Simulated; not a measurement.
# Neighbours in ScCu, shell by shell

ScCu in the cubic space group Pm3̄m, a = 3.209 Å. Cell and atoms were relaxed with PBEsol.

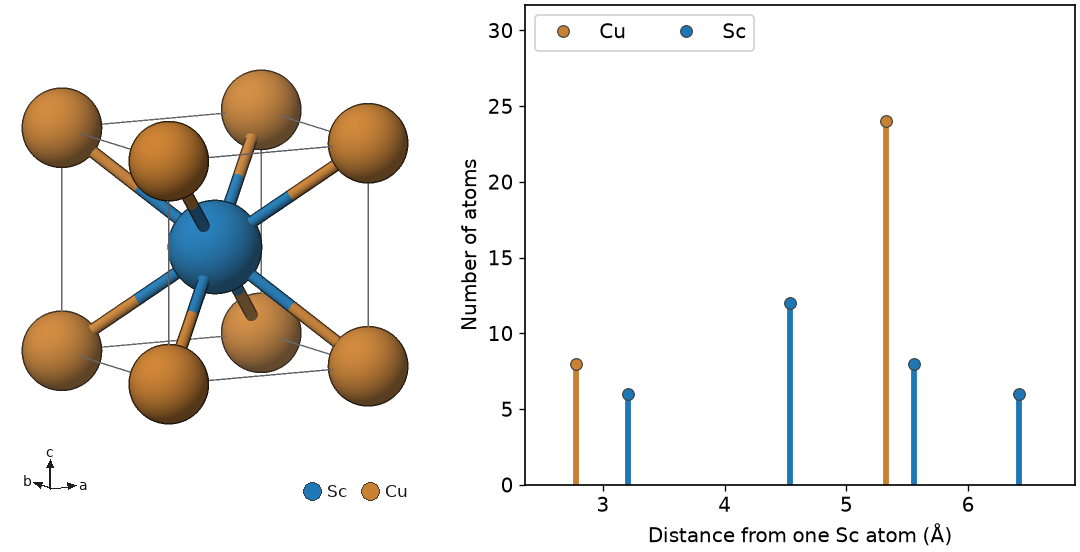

Counting outward from one Sc, the atoms come in shells: 8 Cu at 2.78 Å, 6 Sc at 3.21 Å, 12 Sc at 4.54 Å and 24 Cu at 5.32 Å. These are the distances at which a pair distribution function of the crystal peaks. The nearest other Sc atoms lie 3.21 Å away, 1.15 times as far as the first shell.

| distance (Å) | element | atoms |
| --- | --- | --- |
| 2.779 | Cu | 8 |
| 3.209 | Sc | 6 |
| 4.538 | Sc | 12 |
| 5.322 | Cu | 24 |
| 5.558 | Sc | 8 |
| 6.418 | Sc | 6 |

Measured cost: 7.3 s on 4 threads of Arm Neoverse V1, shared host (cell relaxation, PBEsol, ScCu, 2 atoms, k-mesh 16×16×16, cutoff 420 eV).
